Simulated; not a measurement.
# Cu_i (void) (+2) in a 54-atom cell of GaN (F-43m), part 2 of 2

One charge state (+2) of a interstitial in GaN (F-43m), run in a cell of 54 host atoms with 1 Cu put in.

Plane-wave PAW DFT, r2SCAN; relaxation and single points of a defect supercell at fixed charge in a uniform background.

So far: Starting point; Relaxing the atoms, r2SCAN.

## Step 2: Relaxing the atoms, r2SCAN (continued)

Level of this step: plane-wave PAW DFT, r2SCAN; relaxation of all atoms of a defect supercell at fixed charge in a uniform background; PAW set soft_1.

The steps of the relaxation:

```csv
step,energy less that of the first step (eV),largest force component (eV/Å)
1,0.0000,6.6197
2,-3.7651,2.6895
3,-4.6700,0.2291
4,-4.6943,0.1048
5,-4.6980,0.0511
6,-4.6989,0.0232
7,-4.6994,0.0126
```

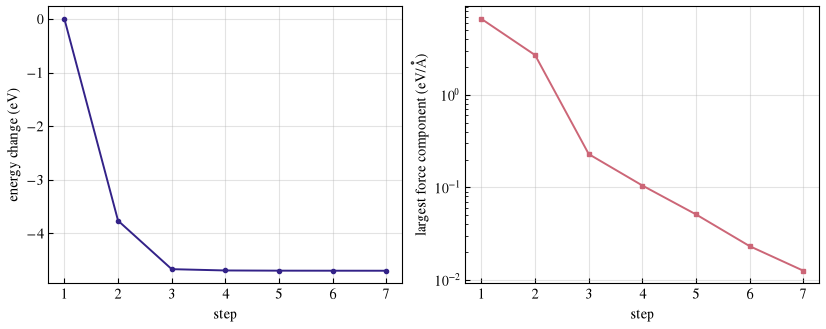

Energy and largest force along the relaxation.

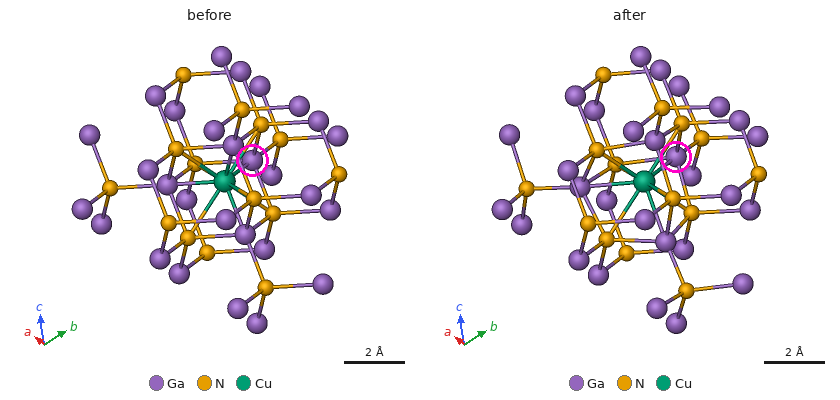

Before and after: the atoms that start within 5 Å of the centre. Ga7, which moves most, is ringed if it is among them.

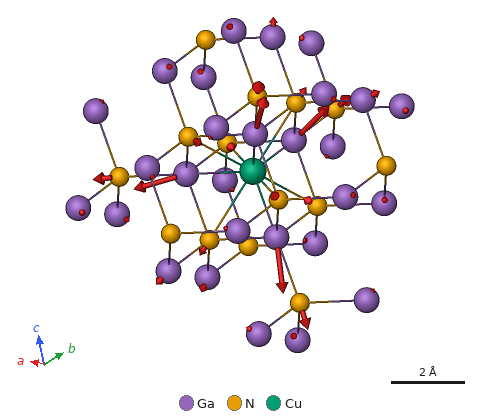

Displacements in the relaxation from the typed sites near the centre, exaggerated, the mean shift taken out; the longest in the cell stands for 0.24 Å.

The atoms that moved most (Å, from the sites as typed, ahead of the random displacement, the mean shift of all atoms taken out):

```csv
atom,dx,dy,dz,length
Ga7,0.184,-0.113,-0.114,0.244
Ga19,-0.182,0.115,-0.113,0.243
Ga29,-0.181,-0.113,0.115,0.243
Ga25,0.179,0.113,0.111,0.239
N44,0.066,-0.060,-0.060,0.107
N28,-0.066,-0.060,0.059,0.107
N32,-0.066,0.058,-0.060,0.107
N26,0.064,0.057,0.057,0.103
```

The largest force component ends at 0.0126 eV/Å, within the tolerance of 0.02 eV/Å. The energy fell by 4.70 eV, counted from the randomly displaced start.

Neighbours of Cu55 at the end:

```csv
atom,distance (Å)
Ga7,2.183
Ga29,2.184
Ga19,2.184
Ga25,2.186
N12,2.191
N2,2.191
N20,2.198
N30,2.199
```

## Step 3: Single point

This run also reports how far each state near the gap is spread, and the spin density at the nuclei.

qp2_M1.point/input.yaml reads:

```yaml
crystal:
  checkpoint: "../qp2_M1.relax.run"
  host: checkpoint
total_charge: 2
basis:
  ecutwfc: 500
  xc_grid: 2
hamiltonian:
  xc: r2scan
  pseudopotentials: { kind: paw, paw: { folder: soft_1 } }
kpoints:
  mp_grid: { grid: [2, 2, 2], shift: [0.5, 0.5, 0.5] }
magnetization:
  spin_polarized: true
  initial_magnetization: 1
  spin_locking: { lock_magnetization: hard }
scf:
  occupations: { method: fixed }
  max_iter: 80
output:
  forces: true
  eigenvalues: true
  charged_corrections:
    epsilon: 6.0
    static_epsilon: 10.56
    defect_position: [0.25, 0.25, 0.916667]
  eigenstates: { localisation: true }
  populations: true
  efg: {}
  band_densities: [{ bands: [v1, v1] }, { bands: [c1, c1] }]
  write_density: true
  write_potential: true
  volumetric_format: npy
checkpoint:
  read: "../qp2_M1.relax.run"
  write: "../qp2_M1.point.run"
  compress: false
  write_wavefunctions: false
  write_every: 100000
```

Launch:

```console
$ dft run input.yaml --threads 4 --pin off --max-ram 15073MiB --backend cpu --events-out ev --progress --plain --runs-dir out
```

Numbers of over 12 decimals in the logs are rounded to 6 here.

What it wrote:

```text
[...]
crystal.checkpoint: the structure is that of <dir>, a `relax` run, at its step 7: its result, under r2scan at a charge of 2 e; 55 atoms read, 0 with a starting moment; crystal.structure_sha256 for this input is
[...]
Crystal: 55 atoms, lattice volume = 614.353 Å³
Basis set: ecut = 500 eV, 15593 PW (Γ), exchange–correlation on 144×144×144 points (8 copies of the dense FFT grid, shifted against one another)
Bands: 307, of which v1, the nominal top of the filled ones, is band 252 counted from 1 (251 counted from 0)
Symmetry: 1 space group operations
[...]
k-points: 4 of 8 (time reversal used)
[...]
Stability of the state it starts from, as read at its close in the collinear treatment: not read, because the mixer in use, unlike msr1, does not test its closes by its own steps (another_mixer); its run was given moments
Starting moments: Σ|m| = 1 μB on 55 of 55 sites; this step starts from the density that it was given
[...]
SCF iter   1: F=—  HF=-119409.216030 eV  |F-HF|=—  |Δ(HF+E_count)|=         —  Δρ=7.07e-7 (↑7.07e-7 ↓5.24e-7)  dr2=5.57e-9  dr2_τ=3.09e-11  dr2_m=1.81e-10  M=1.000 μB ∫|m|=1.188 μB  β_m=1.20  ethr=4.99e-12  ⟨swp⟩=3.5  Hψ=6074  notcnv=0
[...]
SCF iter   2: F=-119409.216030 eV  HF=-119409.216030 eV  |F-HF|=1.63e-9  |Δ(HF+E_count)|=   2.04e-9  Δρ=4.81e-7 (↑4.57e-7 ↓4.81e-7)  dr2=3.55e-9  dr2_τ=1.78e-11  dr2_m=4.24e-12  M=1.000 μB ∫|m|=1.188 μB  ethr=1.11e-12  ⟨swp⟩=5.0  Hψ=10534  notcnv=0
SCF 1 converged in 2 iterations: F = -119409.216030 eV  dr2 = 3.55e-9
[...]
this state was not tested for a lower state beside it, because the mixer in use, unlike msr1, does not test its closes by its own steps (another_mixer; see scf.mixing.algorithm and scf.lower_state_search)
SCF converged after 2 iterations
Magnetization: 1.0000 μB (252.0000 up, 251.0000 down)
Absolute magnetization: 1.1870 μB (∫|ρ↑−ρ↓|, with the PAW one-centre terms)
[...]
Per-site moments (μB) at R_I (Å): [(0.00166606, 0.797455), (0.096522, 0.819516), (0.00175797, 0.797128), [... 52 left out ...]
Free energy (F): -119409.216030 eV
[...]
Internal energy: -119409.216030 eV  (E = F + TS)
E sigma→0 (E₀):  -119409.216030 eV
Fermi energy:    9.866333 (↑ 9.729064, ↓ 9.866333) eV
[...]
--- Forces (eV/Å), atoms counted from 1 ---
  atom   1  Ga    -0.00018104     0.00469639    -0.00034205
  atom   2  N     -0.00040048    -0.00055109    -0.00430159
  [... 4 atoms left out ...]
  atom   7  Ga     0.00199579     0.00203246     0.01157861
  atom   8  N      0.00633111     0.00057293    -0.00423795
  [... 3 atoms left out ...]
  atom  12  N     -0.00109349    -0.00450632    -0.00318913
  [... 6 atoms left out ...]
  atom  19  Ga     0.00398943    -0.00770958     0.00825005
  atom  20  N     -0.00293493     0.00816780    -0.00506179
  [... 4 atoms left out ...]
  atom  25  Ga     0.00358222    -0.01256838     0.00262566
  [... 3 atoms left out ...]
  atom  29  Ga     0.00390377     0.00673496     0.00059257
  atom  30  N     -0.00456032    -0.00212644    -0.00244355
  [... 24 atoms left out ...]
  atom  55  Cu     0.00544700     0.00578800     0.01001393
  max |Σ_I F_I| component: 1.13e-3 eV/Å
--- PAW observables at the nuclei: V_zz in 10²¹ V/m², potentials from the cell's mean, atoms counted from 1 ---
  [... 2 lines on atoms farther from the defect left out ...]
  atom   2  N  V_zz =    +2.508755   η = 0.6932   by run symmetry: allowed
            electrostatic potential = -517.677036 V   contact ρ = 1413.370214 e/Å³   contact ρ_s (e/Å³): all electrons +0.290355, valence +0.419425
  [... 8 lines on atoms farther from the defect left out ...]
  atom   7  Ga V_zz =   -13.624176   η = 0.2398   by run symmetry: allowed
[...]
atom   8  N  V_zz =    -1.178071   η = 0.2528   by run symmetry: allowed
[...]
atom  12  N  V_zz =    +2.519196   η = 0.6901   by run symmetry: allowed
[...]
atom  19  Ga V_zz =   -13.597099   η = 0.2273   by run symmetry: allowed
[...]
atom  20  N  V_zz =    +2.483830   η = 0.7275   by run symmetry: allowed
[...]
atom  25  Ga V_zz =   -13.536032   η = 0.2307   by run symmetry: allowed
[...]
atom  29  Ga V_zz =   -13.588133   η = 0.2266   by run symmetry: allowed
[...]
atom  30  N  V_zz =    +2.490611   η = 0.7227   by run symmetry: allowed
[...]
atom  55  Cu V_zz =    -9.451106   η = 0.0191   by run symmetry: allowed
[...]
--- Charged-cell corrections in eV (Makov–Payne, q = +2.000 e, ε = 6.000 of the electrons, 10.560 with the ions) ---
[...]
E_corr1          = +1.630788  (monopole, q²α_M/2εL)
  F Makov-Payne    = n/a  (the rows are of the electrons' constant alone; dft place-levels tells what screens the charge)
[...]
--- Band table (eV; the first three rows and the last of 8) ---
[...]
[... further k-points left out ...]
--- Löwdin populations: 55 sites ---
  site symbol       q [e]    m [muB]
     0     Ga     12.1429    -0.0006
     1      N      5.7739     0.1299
  [... 4 atoms left out ...]
     6     Ga     12.2496    -0.0068
     7      N      5.7937     0.0196
  [... 3 atoms left out ...]
    11      N      5.7738     0.1302
  [... 6 atoms left out ...]
    18     Ga     12.2494    -0.0068
    19      N      5.7734     0.1289
  [... 4 atoms left out ...]
    24     Ga     12.2502    -0.0069
  [... 3 atoms left out ...]
    28     Ga     12.2496    -0.0069
    29      N      5.7732     0.1293
  [... 24 atoms left out ...]
    54     Cu     17.8382     0.2993
  spilling = 0.001702 (of n_electrons = 503.000000)
--- Band densities, each state counted as filled ---
  window                                       electrons  max residual (eV)  cut levels
  bands: [v1, v1]                    1.000000 + 1.000000             1.2e-5           0
  bands: [c1, c1]                    1.000000 + 1.000000             6.5e-6           0
```

Wall time 2.6 min (4 threads of Arm Neoverse V1, shared host); peak memory 5 GiB.

States next to the filling edge at the first k-point, on the run's own zero (eigenstates.tsv). The participation number counts the atoms that a state is spread over, of 55; bands count from 0.

```csv
spin,band,energy (eV),occupation,participation,largest share on,share
down,245,9.053,1.00,30.2,N38,0.05
down,246,9.243,1.00,35.6,N18,0.05
down,247,9.246,1.00,35.4,N52,0.05
down,248,9.709,1.00,32.8,Cu55,0.06
down,249,9.718,1.00,33.2,N52,0.05
down,250,9.866,1.00,10.0,Cu55,0.25
down,251,10.194,0.00,5.9,Cu55,0.36
down,252,12.534,0.00,53.0,N2,0.03
down,253,14.222,0.00,45.0,Ga19,0.05
down,254,14.244,0.00,43.4,Ga7,0.05
down,255,14.307,0.00,46.9,Ga7,0.04
up,246,9.183,1.00,33.6,N18,0.06
up,247,9.206,1.00,35.1,N42,0.05
up,248,9.445,1.00,13.7,Cu55,0.18
up,249,9.560,1.00,12.0,Cu55,0.20
up,250,9.711,1.00,32.4,N52,0.05
up,251,9.729,1.00,33.4,N36,0.05
up,252,12.499,0.00,52.6,N24,0.03
up,253,14.192,0.00,44.9,Ga19,0.04
up,254,14.230,0.00,43.1,Ga7,0.05
up,255,14.300,0.00,46.6,Ga29,0.04
up,256,14.421,0.00,45.4,Cu55,0.07
```

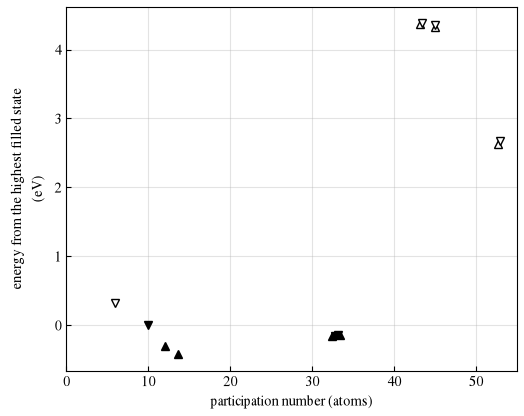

States next to the filling edge at the first k-point: energy against spread. Filled marks are occupied, open marks empty; triangles up and down are the spins.

Under r2SCAN at the first k-point of a 2×2×2 shifted mesh, the highest filled state is spin down, spread over 10 of 55 atoms, and the lowest empty one, 0.33 eV above it, is spin down, spread over 6 of 55 atoms.

Löwdin populations of the atoms near the centre, and their excess over far atoms of the same element, which can also hold differences between inequivalent host sites (the log counts sites from 0):

```csv
atom,distance from the centre (Å),electrons,excess
Cu55,0.01,17.838,-
Ga25,2.18,12.250,0.122
Ga7,2.18,12.250,0.121
Ga19,2.19,12.249,0.121
Ga29,2.19,12.250,0.121
N20,2.19,5.773,-0.011
N2,2.19,5.774,-0.011
N12,2.20,5.774,-0.011
```

The largest moments in the atoms' spheres: Cu55 0.36, N12 0.10, N2 0.10, N30 0.10, N20 0.10, N34 0.02 μB.

Isotropic hyperfine couplings from the contact spin densities (Fermi contact term with core polarisation, no dipolar part), the largest:

```csv
atom,isotope,distance from the centre (Å),contact spin density (e/Å³),A (MHz)
Cu55,63Cu,0.01,-1.06,-187.2
Ga25,69Ga,2.18,-0.230,-36.6
Ga29,69Ga,2.19,-0.209,-33.3
Ga19,69Ga,2.19,-0.208,-33.2
Ga7,69Ga,2.18,-0.201,-32.1
Ga17,69Ga,3.73,-0.155,-24.7
Ga3,69Ga,3.72,-0.155,-24.7
Ga41,69Ga,3.79,-0.130,-20.7
Ga35,69Ga,3.73,-0.108,-17.2
Ga21,69Ga,3.72,-0.107,-17.1
```

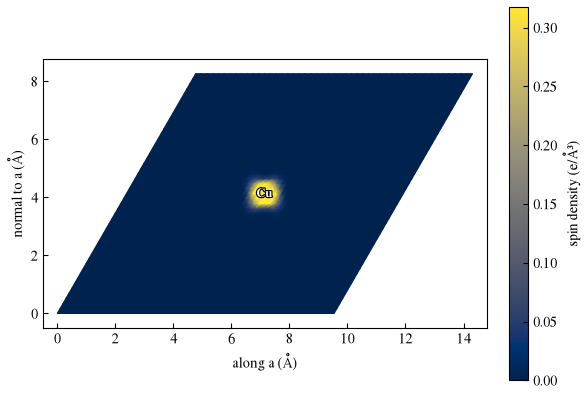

Spin density in the ac plane at fractional y = 0.250, through the centre, with atoms of Cu within 0.45 Å of it.

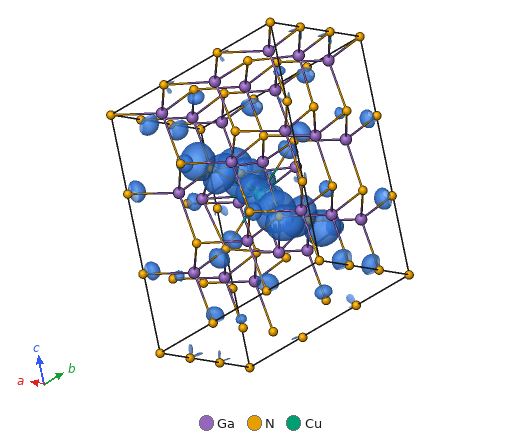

Surface of spin density = 0.01 e/Å³, which holds about 70 % of the integral of its size. Bonds to atoms that aren't drawn are left out.

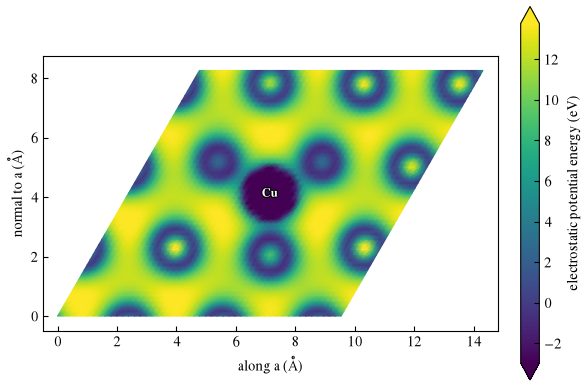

Electrostatic potential energy in the ac plane at fractional y = 0.250, through the centre, with atoms of Cu within 0.45 Å of it. With pseudopotentials it is smooth inside the atoms' cores, unlike the true potential.

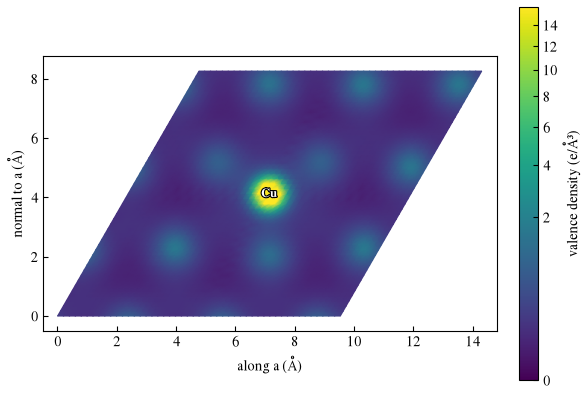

Valence density in the ac plane at fractional y = 0.250, through the centre, with atoms of Cu within 0.45 Å of it. It is the smooth field of the valence electrons, not physical close to the nuclei. The colour scale is stretched toward low values.

From the caveats of place-levels on the r2SCAN run of this state at a 2×2×2 shifted mesh, each cut to its opening words:

- charge +2 (1 μB): it parts from the run at its places by a charge that spreads by about 1.9 Å along one vector (1.3 Å or more is wide), by its potential at epsilon 6, taken for [...]
- charge +2 (1 μB): a band-filling correction moves a carrier to the host's band edge, which changes its energy by -0.235 eV
- charge +2 (1 μB): its alignment with the host at atomic sites is doubtful: the mean over the far sites moves by -0.1344 eV from their farther parts to their nearer, more than [...]
- charge +2 (1 μB): flagged: stability check not made

## Step 4: Outcome

| Item | Value |
| --- | --- |
| charge | +2 |
| total moment | 1.00 μB, locked in the input |
| energy gained in the first finished relaxation of this state as set up | 4.70 eV, from the start as set up |
| largest displacement from the places given at the start | 0.24 Å |
| neighbours of Cu55 | Ga 2.18, Ga 2.18, Ga 2.18, Ga 2.19, N 2.19, N 2.19, N 2.20, N 2.20 Å |
| highest filled state at the first k-point | spin down, spread over 10 of 55 atoms |
| lowest empty state at the first k-point | 0.33 eV above it, spin down, spread over 6 of 55 atoms |
| largest moment in an atom's sphere | 0.36 μB on Cu55 |

In words: At charge +2 the cell relaxes by 4.70 eV from its start (a figure that depends in part on that start) in its first finished relaxation; after the last one (r2SCAN) atoms stand up to 0.24 Å from the places given at the start; at the first k-point the highest filled state is spread over 10 of 55 atoms and the lowest empty one lies 0.33 eV above it. place-levels (r2SCAN) holds charge +2 at 1 μB, and puts (+2/+1) at 0.00 eV (with band filling) above the valence top, with a gap of 2.17 eV. The energy fell by 4.699 eV from the randomly displaced start; against the sites as typed, Ga7 ends farthest off, by 0.24 Å, once the mean shift is taken out. Against a neutral run at the same places, place-levels reads the difference in charge as wide (1.88 Å where it is widest against the cell, wide from 1.35 Å); the carrier so read can be that of either run. Under r2SCAN at a 2×2×2 shifted mesh, the place-levels run that reads this state adds a band-filling term of -0.24 eV, which it does where it finds carriers beyond a band edge of the host. Keep in mind: r2SCAN makes the gap too small and tends to spread out bound carriers.

[Logs are printed without paths, hosts, clocks, repeated set-up lines and the standing remarks that a program may print on its own settings, such as how far it seeks lower states.]

[Hosts, paths, dates, database ids (printed as entryN), source tags and the programs' standing remarks are cut or masked in the printed files.]

[A defect's name tells the site on which it was built; relaxed atoms can leave that site.]

[For some hosts the program warned that the k-mesh of the response run may be too coarse for force constants and the static dielectric constant; such warnings are not shown here.]
